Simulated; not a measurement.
## Preparing SrAl2S4 (Cccm) as a host crystal

Aim: the runs on the perfect crystal SrAl2S4 (Cccm) that a defect calculation needs first.

Program: an electronic-structure code. Level of theory: plane-wave PAW DFT, PBEsol; single point of the host's primitive cell on a dense mesh, in the first sound run; inputs show where later runs differ. Results are calculated unless marked as measured.

### Step 1. Starting point

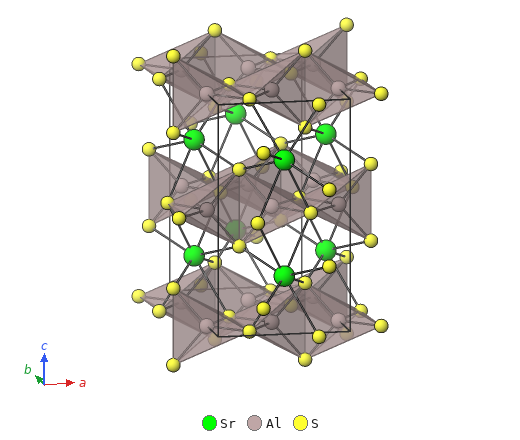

The starting structure, seen slightly off an axis (strontium green, aluminium light grey, sulfur yellow). This picture shows the conventional cell, with its axes. Some periodic images of atoms are drawn too.

### Step 2. Primitive cell on a dense mesh

A dense mesh gives the host's converged energy, against which the supercell's sampling is tested.

Contents of dense/input.yaml:

```yaml
crystal:
  lattice:
    - [2.9585428158, -5.1834085452, 0.0]
    - [2.9585428158, 5.1834085452, 0.0]
    - [0.0, 0.0, 10.4147745214]
  atoms:
    - { symbol: Sr, position: [0.5, 0.5, 0.25] }
    - { symbol: Sr, position: [0.5, 0.5, 0.75] }
    - { symbol: Al, position: [0.7627812155, 0.2396273629, 0.0] }
    - { symbol: Al, position: [0.2372187845, 0.7603726371, 0.0] }
    - { symbol: Al, position: [0.7603726371, 0.2372187845, 0.5] }
    - { symbol: Al, position: [0.2396273629, 0.7627812155, 0.5] }
    - { symbol: S, position: [0.3527276936, 0.1821343324, 0.0] }
    - { symbol: S, position: [0.6472723064, 0.8178656676, 0.0] }
    - { symbol: S, position: [0.8178656676, 0.6472723064, 0.5] }
    - { symbol: S, position: [0.1821343324, 0.3527276936, 0.5] }
    - { symbol: S, position: [0.5, 0.0, 0.3348619159] }
    - { symbol: S, position: [0.0, 0.5, 0.1651380841] }
    - { symbol: S, position: [0.5, 0.0, 0.6651380841] }
    - { symbol: S, position: [0.0, 0.5, 0.8348619159] }
basis:
  ecutwfc: 420
  xc_grid: 2
hamiltonian:
  xc: pbesol
kpoints:
  mp_grid: { grid: [6, 6, 3] }
scf:
  occupations: { method: fermi_dirac, width: 0.01 }
  max_iter: 80
```

Run with:

```bash
$ dft run input.yaml --threads 4 --pin off --max-ram 7536MiB --backend cpu --events-out ev --progress --plain --runs-dir out
```

Numbers of over 12 decimals in the logs are rounded to 6 here.

The log of the run:

```text
Engine: dft, x86_64-unknown-linux-gnu
Pseudopotentials: kind: paw
Pseudopotential: Sr, paw, valence charge 10, recommended cutoff 420 eV (normal), Sr.paw
Pseudopotential: Al, paw, valence charge 3, recommended cutoff 420 eV (normal), Al.paw
Pseudopotential: S, paw, valence charge 6, recommended cutoff 420 eV (normal), S.paw
Functional definition: PBEsol
  exchange = pbesol_x
  correlation = pbesol_c
Crystal: 14 atoms, lattice volume = 319.428 Å³
Basis set: ecut = 420 eV, 6223 PW (Γ), exchange–correlation on 80×80×144 points (8 copies of the dense FFT grid, shifted against one another)
Bands: 54, of which v1, the nominal top of the filled ones, is band 40 counted from 1 (39 counted from 0)
Symmetry: 8 space group operations
Space group: Cccm (ITA 66), of the structure as read, at distance tolerance 6.8e-5 Å
k-points: 26 of 108
Non-local potential: Sr, projectors of the file, l = 0: 3, l = 1: 2, l = 2: 2
Non-local potential: Al, projectors of the file, l = 0: 2, l = 1: 2, l = 2: 1
Non-local potential: S, projectors of the file, l = 0: 2, l = 1: 2, l = 2: 2
PAW form: soft (Blöchl's): semilocal exchange-correlation on the pseudo side does not see the compensation charge
PAW frozen core: Sr, regenerated for the run's functional, and the local potential with it (the file was generated under x = pbe(κ = 0.804, μ = 0.219515), c = pbe(β = 0.066725))
PAW frozen core: Al, regenerated for the run's functional, and the local potential with it (the file was generated under x = pbe(κ = 0.804, μ = 0.219515), c = pbe(β = 0.066725))
PAW frozen core: S, regenerated for the run's functional, and the local potential with it (the file was generated under x = pbe(κ = 0.804, μ = 0.219515), c = pbe(β = 0.066725))
PAW one-centre angular grid: Sr, 110 points (default); XC on 64 Gauss nodes
PAW one-centre angular grid: Al, 110 points (default); XC on 64 Gauss nodes
PAW one-centre angular grid: S, 110 points (default); XC on 64 Gauss nodes
Initial density: superposition of atomic densities (neutral atoms: chi_scale 0, normalization atom), corrected by the library's trained network
Initial wavefunctions: pseudopotential atomic-orbital guess
Functional: x = pbesol(κ = 0.804, μ = 0.123457), c = pbesol(β = 0.046)
SCF iter   1: F=—  HF=-16182.461737 eV  |F-HF|=—  |Δ(HF+E_count)|=         —  Δρ=3.76e-3  dr2=7.16e-2  ethr=1.77e-3  ⟨swp⟩=10.2  Hψ=8398  notcnv=0  defer=11
preconditioner: auto → Resta (q_TF=auto, 2.166 Å⁻¹)  ε∞=3.5  [insulator: Δε(μ)=3.735 eV  Ē_g=11.366 eV  σ=0.010 eV  W_gap=1.00  n_scr=42 (ndim 8)  ℏωp=18.1 eV  f_vac=0.036  D(μ)=0.00/eV (n_scr^D=0)  ε∞_Penn≈3.5]
SCF iter   2: F=—  HF=-16182.443698 eV  |F-HF|=—  |Δ(HF+E_count)|=   1.80e-2  Δρ=1.49e-3  dr2=1.06e-2  ethr=8.95e-5  ⟨swp⟩=2.9  Hψ=2490  notcnv=0  defer=196
SCF iter   3: F=—  HF=-16182.442494 eV  |F-HF|=—  |Δ(HF+E_count)|=   1.20e-3  Δρ=4.03e-4  dr2=4.67e-4  ethr=1.33e-5  ⟨swp⟩=3.2  Hψ=2200  notcnv=0  defer=66
automatic band count: iteration 3 solves 49 bands in place of 54: the levels show a gap, and the empty bands left out lie too high to hold charge; the band table lists the bands solved (type scf.n_extra_bands for more)
SCF iter   4: F=—  HF=-16182.442638 eV  |F-HF|=—  |Δ(HF+E_count)|=   1.44e-4  Δρ=7.18e-5  dr2=1.89e-5  ethr=5.84e-7  ⟨swp⟩=2.4  Hψ=2088  notcnv=0  defer=66
SCF iter   5: F=—  HF=-16182.442875 eV  |F-HF|=—  |Δ(HF+E_count)|=   2.37e-4  Δρ=1.54e-5  dr2=1.07e-6  ethr=2.36e-8  ⟨swp⟩=2.0  Hψ=2209  notcnv=0  defer=66
SCF iter   6: F=-16182.442878 eV  HF=-16182.442877 eV  |F-HF|=4.25e-7  |Δ(HF+E_count)|=   2.19e-6  Δρ=4.36e-6  dr2=1.33e-7  ethr=3.99e-10  ⟨swp⟩=3.0  Hψ=3356  notcnv=0
SCF 1 converged in 6 iterations: F = -16182.442878 eV  dr2 = 1.33e-7
  greatest PAW one-centre occupation: 0.986 electrons in one spin orbital (limit 2), on the Sr atom at site 1 (counted from 0), in its partial waves of l = 0
SCF converged after 6 iterations
Free energy (F): -16182.442878 eV
Harris-Foulkes:  -16182.442877 eV  (|F-HF|=4.25e-7)
Internal energy: -16182.442878 eV  (E = F + TS)
E sigma→0 (E₀):  -16182.442878 eV
Fermi energy:    6.350985 eV
--- Per-component energies (eV) ---
  E_band       = -245.938948
  E_kinetic    = 1445.857666
  E_local      = -2569.031061  (includes V_loc(G=0)·N_el)
  E_nonlocal   = 675.666796
  E_hartree    = 742.719539
  E_xc         = -1275.422622
  E_vxc        = -1145.816966  (∫ρ·V_xc dr)
  E_paw        = -11781.869128  (= ΣΔE_a)
  E_vpaw       = -138.060221  (= ΣTr[D̂ρ^β])
  E_aug_tail   = 0.000000  (compensation charges beyond the density's cutoff)
  E_ewald      = -3421.204912
  E_core_change = 0.840845  (= ΣΔE_core)
  E_smearing   = -0.000000  (= −TS)
  E_closure    = -0.000000  (closes the sum)
  Σ components = -16182.442878   (vs F -16182.442878, Δ=0.00e0)
```

Wall time 2.7 s (4 threads of Intel Xeon 6975P-C (Granite Rapids), shared host); peak memory 0.97 GiB; 10 s of CPU time.

The column dr2 measures how far the density is from self-consistency, as an energy; F and HF (Harris–Foulkes) agree once it is small.

### Step 3. Self-consistent run

This step: plane-wave PAW DFT, PBEsol; single point of the defect-free supercell, a test of its k-points.

System of this step: SrAl2S4 (Cccm). The cell holds 84 atoms: 12 Sr, 24 Al and 48 S. Cell: a = 15.733 Å, b = 11.937 Å, c = 10.415 Å, α = 90.0°, β = 90.0°, γ = 78.5°.

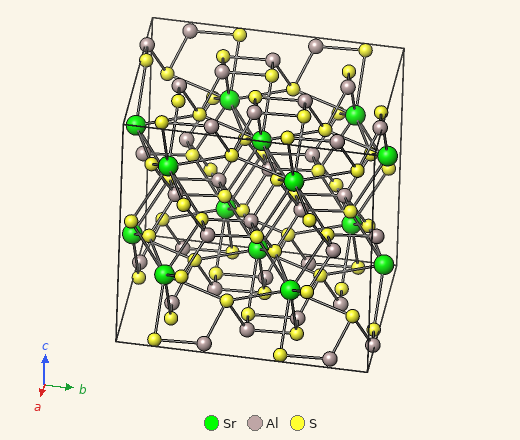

The cell of this step (strontium green, aluminium light grey, sulfur yellow). Some periodic images of atoms are drawn too.

Contents of pristine.sampling/input.yaml:

```yaml
crystal:
  lattice:
    - [11.834171263, 10.3668170904, 0.0]
    - [-5.9170856315, 10.3668170904, 0.0]
    - [0.0, 0.0, 10.4147745214]
  atoms:
    - { symbol: Sr, position: [0.1666666667, 0.3333333333, 0.25] }
    - { symbol: Sr, position: [0.1666666667, 0.8333333333, 0.25] }
    - { symbol: Sr, position: [0.5, 0.0, 0.25] }
    - { symbol: Sr, position: [0.5, 0.5, 0.25] }
    - { symbol: Sr, position: [0.8333333333, 0.1666666667, 0.25] }
    - { symbol: Sr, position: [0.8333333333, 0.6666666667, 0.25] }
    - { symbol: Sr, position: [0.1666666667, 0.3333333333, 0.75] }
    - { symbol: Sr, position: [0.1666666667, 0.8333333333, 0.75] }
    - { symbol: Sr, position: [0.5, 0.0, 0.75] }
    - { symbol: Sr, position: [0.5, 0.5, 0.75] }
    - { symbol: Sr, position: [0.8333333333, 0.1666666667, 0.75] }
    - { symbol: Sr, position: [0.8333333333, 0.6666666667, 0.75] }
    - { symbol: Al, position: [0.0798757877, 0.1585472861, 0.0] }
    - { symbol: Al, position: [0.0798757877, 0.6585472861, 0.0] }
    - { symbol: Al, position: [0.413209121, 0.3252139528, 0.0] }
    - { symbol: Al, position: [0.413209121, 0.8252139528, 0.0] }
    - { symbol: Al, position: [0.7465424543, 0.4918806195, 0.0] }
    - { symbol: Al, position: [0.7465424543, 0.9918806195, 0.0] }
    - { symbol: Al, position: [0.2534575457, 0.0081193805, 0.0] }
    - { symbol: Al, position: [0.2534575457, 0.5081193805, 0.0] }
    - { symbol: Al, position: [0.586790879, 0.1747860472, 0.0] }
    - { symbol: Al, position: [0.586790879, 0.6747860472, 0.0] }
    - { symbol: Al, position: [0.9201242123, 0.3414527139, 0.0] }
    - { symbol: Al, position: [0.9201242123, 0.8414527139, 0.0] }
    - { symbol: Al, position: [0.0790729281, 0.1593501456, 0.5] }
    - { symbol: Al, position: [0.0790729281, 0.6593501456, 0.5] }
    - { symbol: Al, position: [0.4124062615, 0.3260168122, 0.5] }
    - { symbol: Al, position: [0.4124062615, 0.8260168122, 0.5] }
    - { symbol: Al, position: [0.7457395948, 0.4926834789, 0.5] }
    - { symbol: Al, position: [0.7457395948, 0.9926834789, 0.5] }
    - { symbol: Al, position: [0.2542604052, 0.0073165211, 0.5] }
    - { symbol: Al, position: [0.2542604052, 0.5073165211, 0.5] }
    - { symbol: Al, position: [0.5875937385, 0.1739831878, 0.5] }
    - { symbol: Al, position: [0.5875937385, 0.6739831878, 0.5] }
    - { symbol: Al, position: [0.9209270719, 0.3406498544, 0.5] }
    - { symbol: Al, position: [0.9209270719, 0.8406498544, 0.5] }
    - { symbol: S, position: [0.0607114441, 0.3539918753, 0.0] }
    - { symbol: S, position: [0.0607114441, 0.8539918753, 0.0] }
    - { symbol: S, position: [0.3940447775, 0.0206585419, 0.0] }
    - { symbol: S, position: [0.3940447775, 0.5206585419, 0.0] }
    - { symbol: S, position: [0.7273781108, 0.1873252086, 0.0] }
    - { symbol: S, position: [0.7273781108, 0.6873252086, 0.0] }
    - { symbol: S, position: [0.2726218892, 0.3126747914, 0.0] }
    - { symbol: S, position: [0.2726218892, 0.8126747914, 0.0] }
    - { symbol: S, position: [0.6059552225, 0.4793414581, 0.0] }
    - { symbol: S, position: [0.6059552225, 0.9793414581, 0.0] }
    - { symbol: S, position: [0.9392885559, 0.1460081247, 0.0] }
    - { symbol: S, position: [0.9392885559, 0.6460081247, 0.0] }
    - { symbol: S, position: [0.2157574355, 0.1989458839, 0.5] }
    - { symbol: S, position: [0.2157574355, 0.6989458839, 0.5] }
    - { symbol: S, position: [0.5490907688, 0.3656125506, 0.5] }
    - { symbol: S, position: [0.5490907688, 0.8656125506, 0.5] }
    - { symbol: S, position: [0.8824241022, 0.0322792172, 0.5] }
    - { symbol: S, position: [0.8824241022, 0.5322792172, 0.5] }
    - { symbol: S, position: [0.1175758978, 0.4677207828, 0.5] }
    - { symbol: S, position: [0.1175758978, 0.9677207828, 0.5] }
    - { symbol: S, position: [0.4509092312, 0.1343874494, 0.5] }
    - { symbol: S, position: [0.4509092312, 0.6343874494, 0.5] }
    - { symbol: S, position: [0.7842425645, 0.3010541161, 0.5] }
    - { symbol: S, position: [0.7842425645, 0.8010541161, 0.5] }
    - { symbol: S, position: [0.0, 0.25, 0.3348619159] }
    - { symbol: S, position: [0.0, 0.75, 0.3348619159] }
    - { symbol: S, position: [0.3333333333, 0.4166666667, 0.3348619159] }
    - { symbol: S, position: [0.3333333333, 0.9166666667, 0.3348619159] }
    - { symbol: S, position: [0.6666666667, 0.0833333333, 0.3348619159] }
    - { symbol: S, position: [0.6666666667, 0.5833333333, 0.3348619159] }
    - { symbol: S, position: [0.1666666667, 0.0833333333, 0.1651380841] }
    - { symbol: S, position: [0.1666666667, 0.5833333333, 0.1651380841] }
    - { symbol: S, position: [0.5, 0.25, 0.1651380841] }
    - { symbol: S, position: [0.5, 0.75, 0.1651380841] }
    - { symbol: S, position: [0.8333333333, 0.4166666667, 0.1651380841] }
    - { symbol: S, position: [0.8333333333, 0.9166666667, 0.1651380841] }
    - { symbol: S, position: [0.0, 0.25, 0.6651380841] }
    - { symbol: S, position: [0.0, 0.75, 0.6651380841] }
    - { symbol: S, position: [0.3333333333, 0.4166666667, 0.6651380841] }
    - { symbol: S, position: [0.3333333333, 0.9166666667, 0.6651380841] }
    - { symbol: S, position: [0.6666666667, 0.0833333333, 0.6651380841] }
    - { symbol: S, position: [0.6666666667, 0.5833333333, 0.6651380841] }
    - { symbol: S, position: [0.1666666667, 0.0833333333, 0.8348619159] }
    - { symbol: S, position: [0.1666666667, 0.5833333333, 0.8348619159] }
    - { symbol: S, position: [0.5, 0.25, 0.8348619159] }
    - { symbol: S, position: [0.5, 0.75, 0.8348619159] }
    - { symbol: S, position: [0.8333333333, 0.4166666667, 0.8348619159] }
    - { symbol: S, position: [0.8333333333, 0.9166666667, 0.8348619159] }
basis:
  ecutwfc: 420
  xc_grid: 2
hamiltonian:
  xc: pbesol
kpoints:
  mp_grid: { grid: [1, 1, 1] }
scf:
  occupations: { method: fermi_dirac, width: 0.01 }
  max_iter: 80
```

The log of the run:

```text
[...]
Crystal: 84 atoms, lattice volume = 1916.569 Å³
Basis set: ecut = 420 eV, 37457 PW (Γ), exchange–correlation on 216×160×144 points (8 copies of the dense FFT grid, shifted against one another)
Bands: 324, of which v1, the nominal top of the filled ones, is band 240 counted from 1 (239 counted from 0)
Symmetry: 24 space group operations
[...]
k-points: 1
[...]
SCF iter   1: F=—  HF=-97093.624590 eV  |F-HF|=—  |Δ(HF+E_count)|=         —  Δρ=3.37e-3  dr2=3.41e-1  ethr=1.77e-3  ⟨swp⟩=9.0  Hψ=1855  notcnv=0  defer=34
[...]
SCF iter   6: F=-97093.539305 eV  HF=-97093.539305 eV  |F-HF|=3.43e-7  |Δ(HF+E_count)|=   3.35e-6  Δρ=3.00e-6  dr2=2.47e-7  ethr=2.08e-10  ⟨swp⟩=3.0  Hψ=762  notcnv=0
SCF 1 converged in 6 iterations: F = -97093.539305 eV  dr2 = 2.47e-7
[...]
SCF converged after 6 iterations
Free energy (F): -97093.539305 eV
[...]
Internal energy: -97093.539305 eV  (E = F + TS)
E sigma→0 (E₀):  -97093.539305 eV
Fermi energy:    6.341533 eV
[...]
```

It took 4.5 s on 4 threads; peak memory 2 GiB.

This step gave:

* energy over dense mesh: 0.01331 eV/atom

(Part 1 of 3 ends here.)

[Logs are printed without paths, hosts, clocks, repeated set-up lines and the standing remarks that a program may print on its own settings, such as how far it seeks lower states.]

[Hosts, paths, dates, database ids (printed as entryN), source tags and the programs' standing remarks are cut or masked in the printed files.]

[Runs of the host that timed out are not shown.]

[For some hosts the program warned that the k-mesh of the response run may be too coarse for force constants and the static dielectric constant; such warnings are not always shown.]
